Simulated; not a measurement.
**GaN: optical spectrum from first principles**

Wanted: where GaN starts to absorb, how strongly, and its refractive index. The cell comes from an older database entry, whose edges can differ from later determinations, mostly by under a per cent.

Method: DFT, PBE, plane-wave PAW, default files, scalar-relativistic, independent-particle optical response without local fields.

The database entry behind the starting cell differs from later determinations by our own check (about 0.3 % short, ideal inner coordinate), so it need not match the best structure at ambient conditions.

**1. Starting point**

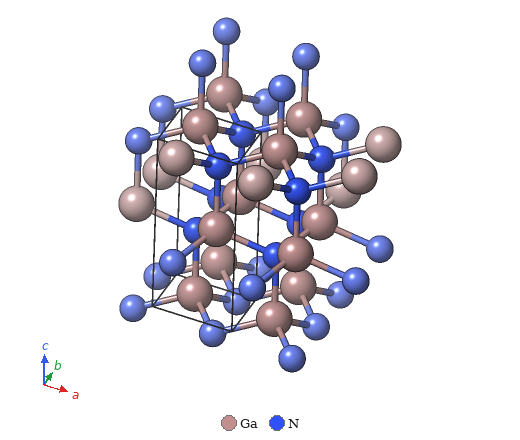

Start, viewed slightly off an axis; gallium pink, nitrogen blue. 2×2×1 cells are drawn. Some periodic images of atoms are drawn too.

**2. Ground state and bands**

The self-consistent density comes first; it also tells whether there is a gap, which decides the occupations and the need for a Drude term.

This step: DFT, PBE, plane-wave PAW, default files, scalar-relativistic, ground state.

Input file input.yaml:

```yaml
crystal:
  lattice:
    - [3.18, 0.0, 0.0]
    - [-1.59, 2.753960784, 0.0]
    - [0.0, 0.0, 5.166]
  atoms:
    - { symbol: Ga, position: [0.6666666667, 0.3333333333, 0.5] }
    - { symbol: Ga, position: [0.3333333333, 0.6666666667, 0.0] }
    - { symbol: "N", position: [0.6666666667, 0.3333333333, 0.875] }
    - { symbol: "N", position: [0.3333333333, 0.6666666667, 0.375] }
kpoints:
  mp_grid: { grid: [8, 8, 5] }
  band_path:
    path:
      - [[0.0, 0.0, 0.0], [0.5, 0.0, 0.0], [0.33333333, 0.33333333, 0.0], [0.0, 0.0, 0.0], [0.0, 0.0, 0.5], [0.5, 0.0, 0.5], [0.33333333, 0.33333333, 0.5], [0.0, 0.0, 0.5]]
      - [[0.5, 0.0, 0.5], [0.5, 0.0, 0.0]]
      - [[0.33333333, 0.33333333, 0.0], [0.33333333, 0.33333333, 0.5]]
    npoints: 6
scf:
  occupations: { method: fermi_dirac, width: 0.05 }
  n_extra_bands: 8
hamiltonian:
  xc: pbe
  pseudopotentials: { kind: paw }
output:
  forces: true
  stress: true
  populations: true
  write_bands: true
  write_density: true
  write_potential: true
  elf: true
  volumetric_format: npy
```

Run with:

```console
$ dft run input.yaml --threads 4 --pin off --max-ram 8192MiB --backend cpu --events-out ev --progress --plain --runs-dir out
```

Numbers of over 12 decimals in the logs are rounded to 6 here.

Log:

```text
scf.n_extra_bands = 8 over 18 filled bands (N_el = 36.0): the run solves 26 bands
Engine: dft, x86_64-unknown-linux-gnu
Pseudopotentials: kind: paw
Pseudopotential: Ga, paw, valence charge 13, recommended cutoff 420 eV (normal), Ga.paw
Pseudopotential: N, paw, valence charge 5, recommended cutoff 420 eV (normal), N.paw
Functional definition: PBE
  parameter kappa = 0.804
  parameter beta = 0.066725
  exchange = pbe_x(kappa = kappa, mu = beta*pi^2/3)
  correlation = pbe_c(beta = beta)
Crystal: 4 atoms, lattice volume = 45.242 Å³
Basis set: ecut = 420 eV, 881 PW (Γ), exchange–correlation on 48×48×72 points (8 copies of the dense FFT grid, shifted against one another)
Bands: 26, of which v1, the nominal top of the filled ones, is band 18 counted from 1 (17 counted from 0)
Symmetry: 12 space group operations
Space group: P63mc (ITA 186), of the structure as read, at distance tolerance 3.6e-5 Å
k-points: 30 of 320 (time reversal used)
Non-local potential: Ga, projectors of the file, l = 0: 2, l = 1: 2, l = 2: 3, l = 3: 1
Non-local potential: N, projectors of the file, l = 0: 2, l = 1: 2, l = 2: 1
PAW form: soft (Blöchl's): semilocal exchange-correlation on the pseudo side does not see the compensation charge
PAW one-centre angular grid: Ga, 590 points (default); XC on 64 Gauss nodes
PAW one-centre angular grid: N, 110 points (default); XC on 64 Gauss nodes
Initial density: superposition of atomic densities (neutral atoms: chi_scale 0, normalization atom), corrected by the library's trained network
Initial wavefunctions: pseudopotential atomic-orbital guess
Functional: x = pbe(κ = 0.804, μ = 0.219515), c = pbe(β = 0.066725)
SCF iter   1: F=—  HF=-8335.795260 eV  |F-HF|=—  |Δ(HF+E_count)|=         —  Δρ=8.38e-4  dr2=1.75e-4  ethr=1.77e-3  ⟨swp⟩=5.1  Hψ=3133  notcnv=0  defer=22
preconditioner: auto → Resta (q_TF=auto, 2.626 Å⁻¹)  ε∞=4.1  [insulator: Δε(μ)=1.958 eV  Ē_g=18.869 eV  σ=0.050 eV  W_gap=1.00  n_scr=22 (ndim 8)  ℏωp=33.1 eV  f_vac=0.008  D(μ)=0.00/eV (n_scr^D=0)  ε∞_Penn≈4.1]
SCF iter   2: F=—  HF=-8335.795877 eV  |F-HF|=—  |Δ(HF+E_count)|=   6.17e-4  Δρ=4.61e-4  dr2=5.08e-5  ethr=4.87e-7  ⟨swp⟩=2.3  Hψ=1561  notcnv=0  defer=34
SCF iter   3: F=—  HF=-8335.795997 eV  |F-HF|=—  |Δ(HF+E_count)|=   1.20e-4  Δρ=1.53e-4  dr2=5.32e-6  ethr=1.41e-7  ⟨swp⟩=2.0  Hψ=1236  notcnv=0  defer=34
SCF iter   4: F=—  HF=-8335.796003 eV  |F-HF|=—  |Δ(HF+E_count)|=   5.97e-6  Δρ=6.05e-5  dr2=9.71e-7  ethr=1.48e-8  ⟨swp⟩=2.0  Hψ=1236  notcnv=0  defer=34
SCF iter   5: F=—  HF=-8335.796004 eV  |F-HF|=—  |Δ(HF+E_count)|=   1.10e-6  Δρ=2.34e-5  dr2=1.78e-7  ethr=2.70e-9  ⟨swp⟩=2.3  Hψ=1048  notcnv=0  defer=34
SCF iter   6: F=-8335.796004 eV  HF=-8335.796004 eV  |F-HF|=2.38e-8  |Δ(HF+E_count)|=   4.06e-7  Δρ=5.63e-6  dr2=1.32e-8  ethr=2.78e-10  ⟨swp⟩=11.3  Hψ=5063  notcnv=0
SCF 1 converged in 6 iterations: F = -8335.796004 eV  dr2 = 1.32e-8
  greatest PAW one-centre occupation: 0.995 electrons in one spin orbital (limit 2), on the Ga atom at site 0 (counted from 0), in its partial waves of l = 2
NSCF: frozen V_eff on 57 k-points
SCF converged after 6 iterations
Free energy (F): -8335.796004 eV
Harris-Foulkes:  -8335.796004 eV  (|F-HF|=2.38e-8)
Internal energy: -8335.796004 eV  (E = F + TS)
E sigma→0 (E₀):  -8335.796004 eV
Fermi energy:    10.864224 eV
--- Per-component energies (eV) ---
  E_band       = -5.325238
  E_kinetic    = 495.403593
  E_local      = -3888.982433  (includes V_loc(G=0)·N_el)
  E_nonlocal   = 948.900694
  E_hartree    = 1791.449582
  E_xc         = -257.978630
  E_vxc        = -268.792259  (∫ρ·V_xc dr)
  E_paw        = -4240.762137  (= ΣΔE_a)
  E_vpaw       = -874.752928  (= ΣTr[D̂ρ^β])
  E_aug_tail   = 0.000054  (compensation charges beyond the density's cutoff)
  E_ewald      = -3183.826728
  E_smearing   = -0.000000  (= −TS)
  E_closure    = 0.000000  (closes the sum)
  Σ components = -8335.796004   (vs F -8335.796004, Δ=0.00e0)
--- Forces (eV/Å), atoms counted from 1 ---
  atom   1  Ga     0.00000000    -0.00000000    -0.13708673
  atom   2  Ga     0.00000000     0.00000000    -0.13708673
  atom   3  N      0.00000000    -0.00000000     0.13706784
  atom   4  N      0.00000000     0.00000000     0.13706784
  max |Σ_I F_I| component: 3.78e-5 eV/Å
--- Stress (GPa, compression-positive) ---
        6.575399       0.000000      -0.000000
       -0.000000       6.575399       0.000000
       -0.000000       0.000000       8.722050
  P = ⅓ Tr σ = 7.2909 GPa (72.909 kbar)
--- Band table (eV; the first three rows and the last of 30) ---
  k-point 0: bands = [... 14 lower, 8.7904, 9.7926, 9.8521, 9.8521, 11.8164, 14.1549, 19.1051, 19.7819, ... 4 higher]
  k-point 1: bands = [... 14 lower, 8.8872, 8.8872, 9.7463, 9.7463, 12.6957, 14.2294, 18.8384, 19.8261, ... 4 higher]
  k-point 2: bands = [... 14 lower, 9.1447, 9.1447, 9.4730, 9.4730, 13.8073, 14.2844, 18.4038, 18.6577, ... 4 higher]
  k-point 29: bands = [... 14 lower, 5.5671, 6.3011, 8.0273, 8.3336, 15.7545, 16.3667, 17.2835, 17.7843, ... 4 higher]
--- Löwdin populations: 4 sites ---
  site symbol       q [e]
     0     Ga     12.2244
     1     Ga     12.2244
     2      N      5.7387
     3      N      5.7387
  spilling = 0.002053 (of n_electrons = 36.000000)
```

Wall time 1.2 s (4 threads of Intel Xeon Platinum 8488C (Sapphire Rapids), shared host); peak memory 0.41 GiB.

Reading the cycles: dr2 is the Hartree energy of the density residual (eV), the measure of convergence; HF is the Harris–Foulkes estimate of the energy, which meets the free energy F at convergence.

Numbers from this step:

- free energy: -8335.7960 eV
- Fermi energy: 10.86 eV
- gap by band count: 1.964 eV
- electrons: 36
- symmetry operations: 12
- pressure: 7.291 GPa
- gap on the k-mesh: 1.964 eV
- volume: 45.24 Å³
- gap on the path: 1.964 eV
- least direct gap on the path: 1.964 eV

There is a gap, 1.96 eV on the path, so no carriers' term is needed. The cell is left with a pressure of 7.3 GPa and forces up to 0.14 eV/Å, as it stands unrelaxed at this level.

The electronic bands at the labelled points (eV, zero at the Fermi level; v1 is the highest filled band, c1 the lowest empty one):

```csv
point,v4,v3,v2,v1,c1,c2,c3,c4
Γ,-2.07,-1.07,-1.01,-1.01,0.95,3.29,8.24,8.92
M,-5.29,-3.79,-3.27,-2.00,4.07,4.60,5.06,7.66
K,-6.35,-4.05,-4.05,-3.73,4.12,6.86,6.86,7.42
Γ,-2.07,-1.07,-1.01,-1.01,0.95,3.29,8.24,8.92
A,-1.56,-1.56,-1.56,-1.56,3.28,3.28,7.53,7.53
L,-2.97,-2.97,-2.94,-2.94,3.42,3.42,6.83,6.83
H,-5.24,-5.24,-2.52,-2.52,5.48,5.48,6.32,6.32
A,-1.56,-1.56,-1.56,-1.56,3.28,3.28,7.53,7.53
jump to L,-2.97,-2.97,-2.94,-2.94,3.42,3.42,6.83,6.83
M,-5.29,-3.79,-3.27,-2.00,4.07,4.60,5.06,7.66
jump to K,-6.35,-4.05,-4.05,-3.73,4.12,6.86,6.86,7.42
H,-5.24,-5.24,-2.52,-2.52,5.48,5.48,6.32,6.32
```

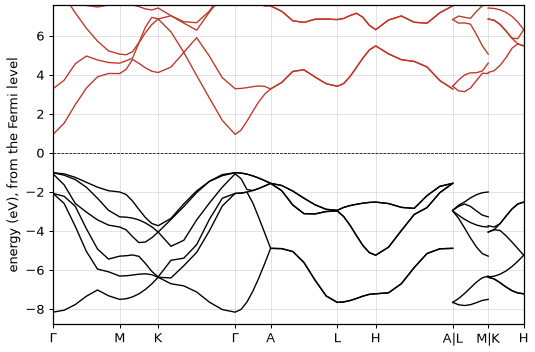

Electronic bands along the path; lines of filled and empty bands in two colours.

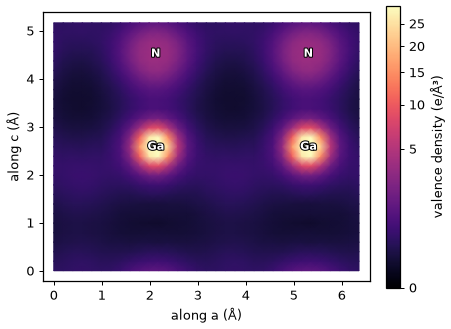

Valence density in the ac plane at fractional y = 0.333, with atoms of Ga and N within 0.2 Å of it. It is the smooth field of the valence electrons, not physical close to the nuclei. The colour scale is stretched toward low values.

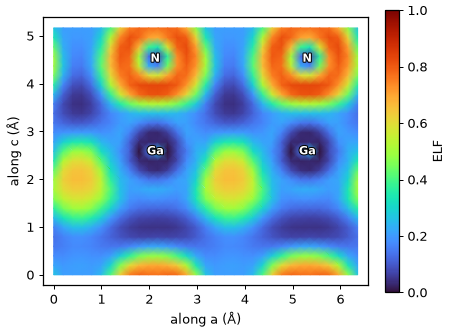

ELF in the ac plane at fractional y = 0.333, with atoms of Ga and N within 0.2 Å of it. It is the smooth field of the valence electrons, not physical close to the nuclei.

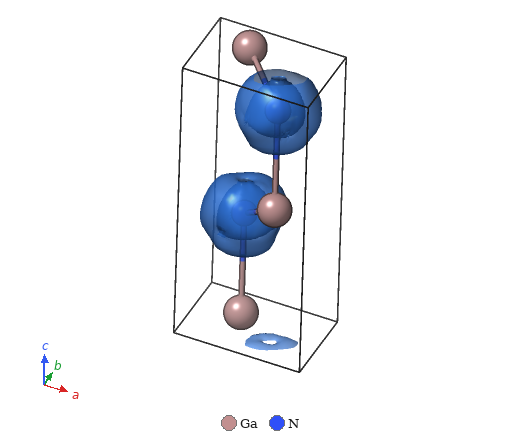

Surface of ELF = 0.77.

**3. Spectrum**

The spectrum is a sum over vertical transitions between filled and empty bands at the fixed density, so many empty bands are needed.

This step: DFT, PBE, plane-wave PAW, default files, scalar-relativistic, independent-particle optical response without local fields.

input.yaml, the sections that differ from step 2:

```yaml
kpoints:
  mp_grid: { grid: [8, 8, 5] }
scf:
  occupations: { method: fixed }
output:
  optics:
    e_range: [0, 20]
    de: 0.05
    sigma: 0.1
    nscf_kmesh: { grid: [9, 9, 5] }
    bands: { spectra_wanted_up_to: 20 }
# crystal, hamiltonian: as in step 2
```

Log:

```text
[...]
Crystal: 4 atoms, lattice volume = 45.242 Å³
Basis set: ecut = 420 eV, 881 PW (Γ)
Bands: 22, of which v1, the nominal top of the filled ones, is band 18 counted from 1 (17 counted from 0)
Symmetry: 12 space group operations
[...]
k-points: 30 of 320 (time reversal used)
[...]
SCF iter   1: F=—  HF=-8335.795233 eV  |F-HF|=—  |Δ(HF+E_count)|=         —  Δρ=8.38e-4  dr2=1.74e-4  ethr=1.77e-3  ⟨swp⟩=4.3  Hψ=2335  notcnv=0  defer=23
[...]
SCF iter   9: F=-8335.795994 eV  HF=-8335.795994 eV  |F-HF|=3.64e-12  |Δ(HF+E_count)|=  2.18e-11  Δρ=7.21e-8  dr2=2.39e-12  ethr=1.00e-12  ⟨swp⟩=3.8  Hψ=1970  notcnv=0
SCF 1 converged in 9 iterations: F = -8335.795994 eV  dr2 = 2.39e-12
[...]
NSCF: frozen V_eff on 36 k-points
[...]
output.optics: what the bands over the 44 summed would add to eps1, eps2 and the energy-loss function is held between a lower and an upper bound (7 Lanczos steps). eps1, eps2 and their loss function (loss_summed_bands) are given on every row as the summed bands alone make them. Along an axis, on a row where the two bounds hold the loss function to about 1 % of the greater of itself and 0.5 % of |1/eps|, its cell (loss_completed) is given, with the completed eps1 and eps2 that it is formed of (a cell that is left empty reads nan in the table and null in the record). The two bounds hold it so along every axis on all 401 rows up to 20.000 eV. [rest of the remark cut]
SCF converged after 9 iterations
Free energy (F): -8335.795994 eV
[...]
Internal energy: -8335.795994 eV  (E = F + TS)
E sigma→0 (E₀):  -8335.795994 eV
Fermi energy:    9.852163 eV
[...]
--- Band table (eV; the first three rows and the last of 30) ---
  k-point 0: bands = [... 14 lower, 8.7904, 9.7926, 9.8522, 9.8522, 11.8165, 14.1549, 19.1052, 19.7819]
  k-point 1: bands = [... 14 lower, 8.8872, 8.8872, 9.7463, 9.7463, 12.6957, 14.2294, 18.8385, 19.8261]
  k-point 2: bands = [... 14 lower, 9.1447, 9.1447, 9.4731, 9.4731, 13.8073, 14.2844, 18.4038, 18.6577]
  k-point 29: bands = [... 14 lower, 5.5672, 6.3011, 8.0273, 8.3336, 15.7545, 16.3667, 17.2836, 17.7843]
```

Run time: 26 s. Hardware: 4 threads; peak memory 0.81 GiB; 1.7 min of CPU time.

Read-outs, printed or worked out from the files:

- electronic dielectric constant ε∞, mean over x, y and z (by symmetry where fewer were run): 5.919
- absorption onset, first axis (α over 10⁴ cm⁻¹, or the direct gap if that lies higher): 1.985 eV
- main peak of Im epsilon, first axis: 7.874 eV
- photocurrent from vertical transitions in a film 500 nm thick on a perfect mirror (two passes), AM1.5G, no front reflection, all carriers collected: 14.52 mA/cm²
- least direct gap on the mesh: 1.964 eV
- bands summed: 44
- spectra valid up to: 32.30 eV
- program's estimate of the k-sum error in Im epsilon: 0.07 %
- electrons in the f-sum: 16.01

The Im ε has structure finer than the step of the table below, so its rows give means over 1 eV, whole bins alone (the curve runs from 0 to 20 eV). Peaks (eV: height): E ∥ x or y 6.6: 8.32, 7.8: 9.02, 9.1: 7.44, 11.0: 7.56; E ∥ z 5.8: 9.69, 7.8: 8.80, 9.8: 6.80, 10.8: 11.1, 11.5: 9.20.

Table of Im ε by photon energy; means over each step:

```csv
photon energy (eV),E ∥ x or y,E ∥ z
1,0,0
2,0.425,0.388
3,1.27,1.38
4,1.53,1.74
5,2.46,2.42
6,6.14,7.95
7,6.84,7.15
8,7.67,6.69
9,6.16,4.11
10,5.10,4.92
11,6.53,8.55
12,5.14,5.02
13,2.38,1.99
14,1.81,1.66
15,1.23,1.52
16,0.854,0.935
17,0.821,0.654
18,0.703,0.638
19,0.631,0.591
```

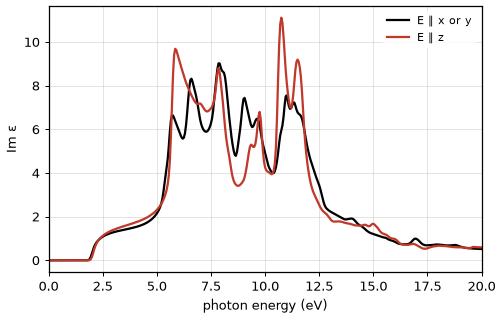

Im ε against photon energy.

The Re ε by photon energy:

```csv
photon energy (eV),E ∥ x or y,E ∥ z
0,5.88,6.00
2,7.05,7.16
4,6.87,7.06
6,6.66,6.87
8,2.53,0.0375
10,-0.181,1.23
12,-3.03,-4.60
14,-1.43,-1.24
16,-0.751,-0.912
18,-0.157,-0.0951
20,0.0799,0.125
```

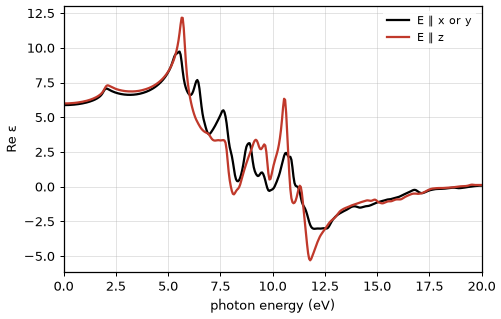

Re ε against photon energy.

Values under 1 per cm are given as 1. Table of absorption coefficient by photon energy:

```csv
photon energy (eV),E ∥ x or y (1/cm),E ∥ z (1/cm)
0.00,1,1
2.00,11721,5635
4.00,1.2e5,1.3e5
6.00,6.5e5,9.3e5
8.00,1.5e6,1.6e6
10.00,1.6e6,1.3e6
12.00,2.6e6,2.8e6
14.00,2.0e6,1.8e6
16.00,1.6e6,1.7e6
18.00,1.2e6,1.1e6
20.00,9.5e5,9.9e5
```

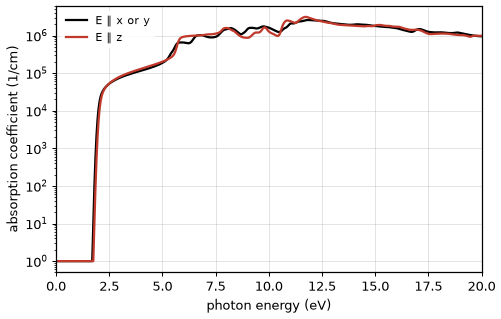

Absorption coefficient, plotted against photon energy.

The reflectivity at normal incidence has structure finer than the step of the table below, so its rows give means over 1 eV, whole bins alone (the curve runs from 0 to 20 eV). Peaks (eV: height): E ∥ x or y 6.6: 32.7, 8.2: 36.5, 9.8: 34.6, 12.7: 54.3, 17.2: 33.1; E ∥ z 5.8: 36.4, 8.0: 37.8, 9.8: 32.1, 10.9: 43.2, 12.0: 60.4, 16.2: 46.7.

The reflectivity at normal incidence by photon energy; means over each step:

```csv
photon energy (eV),E ∥ x or y (%),E ∥ z (%)
1,17.8,18.2
2,19.8,20.3
3,20.0,20.7
4,20.8,21.5
5,24.9,25.0
6,29.3,33.7
7,29.1,30.3
8,33.4,33.3
9,29.6,21.1
10,29.5,24.7
11,32.9,39.1
12,47.5,57.1
13,50.0,51.7
14,43.7,40.8
15,44.5,39.0
16,40.4,44.2
17,29.1,36.8
18,23.8,22.6
19,20.9,17.8
```

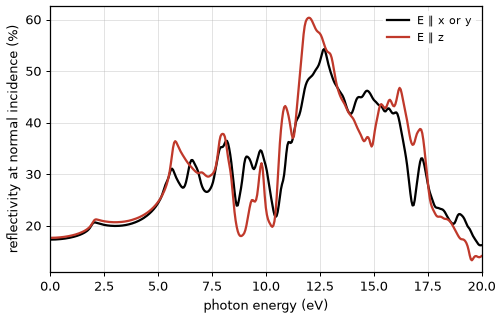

Reflectivity at normal incidence against photon energy.

Table of refractive index n and extinction k by photon energy:

```csv
photon energy (eV),"n, E ∥ x or y","k, E ∥ x or y","n, E ∥ z","k, E ∥ z"
0.0,2.42,0,2.45,0
2.5,2.61,0.207,2.66,0.210
5.0,2.89,0.371,2.90,0.397
7.5,2.57,1.22,2.35,1.48
10.0,1.54,1.60,1.68,1.27
12.5,0.884,1.94,0.675,1.88
15.0,0.511,1.18,0.683,1.23
17.5,0.485,0.708,0.438,0.625
20.0,0.549,0.470,0.602,0.487
```

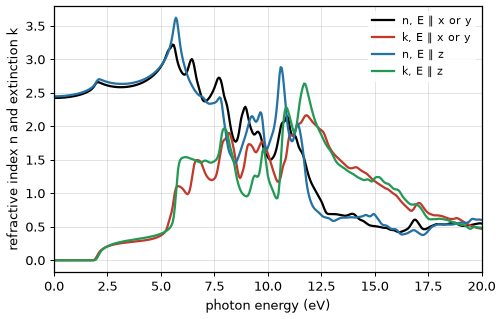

Refractive index n and extinction k, plotted against photon energy.

At chosen wavelengths:

```csv
wavelength (nm),n xy,k xy,R (%) xy,1/α xy,n z,k z,R (%) z,1/α z
1064,2.47,0.000,17.9,over 1 mm,2.49,0.000,18.3,over 1 mm
800,2.51,0.000,18.6,over 1 mm,2.54,0.000,18.9,over 1 mm
633,2.64,0.035,20.3,1.5 µm,2.65,0.013,20.5,3.8 µm
532,2.63,0.181,20.3,234 nm,2.68,0.177,21.0,239 nm
365,2.59,0.267,20.1,109 nm,2.64,0.292,20.8,100 nm
308,2.64,0.289,20.8,85 nm,2.68,0.325,21.4,76 nm
248,2.89,0.371,24.3,53 nm,2.90,0.397,24.6,50 nm
```

Rows near the edge hang on the gap, which this functional as a rule makes too small, and phonon-assisted absorption is left out.

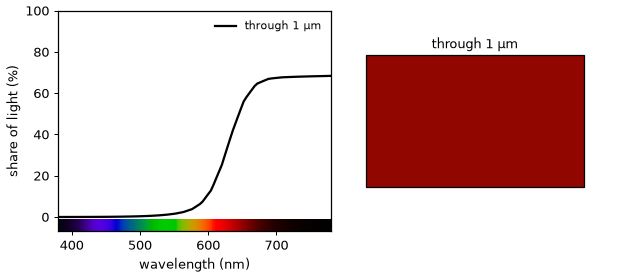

Light through 1 µm across the visible range, with the colour that it makes of daylight (sRGB).

Through 1 µm of it, D65 light comes out red, dark (x = 0.651, y = 0.341; 6 % transmitted). A larger true gap would move the edge to shorter wavelengths and change the colour.

At 1064 nm the birefringence n(z) − n(x) is +0.025: the crystal is uniaxial positive at this level.

The f-sum over the summed bands holds 16.0 of the cell's 36 electrons outside the frozen cores, 24 of which lie in bands more than 12 eV below the Fermi level, whose transitions come at higher energies. Up to 20 eV the strength has a mean oscillator energy of 8.6 eV, close to the main peak.

(Continued in part 2 of 2.)

[Logs are printed without paths, hosts, clocks, repeated set-up lines and the standing remarks that a program may print on its own settings, such as how far it seeks lower states.]

[Hosts, paths, dates, database ids (printed as entryN), source tags and the programs' standing remarks are cut or masked in the printed files.]
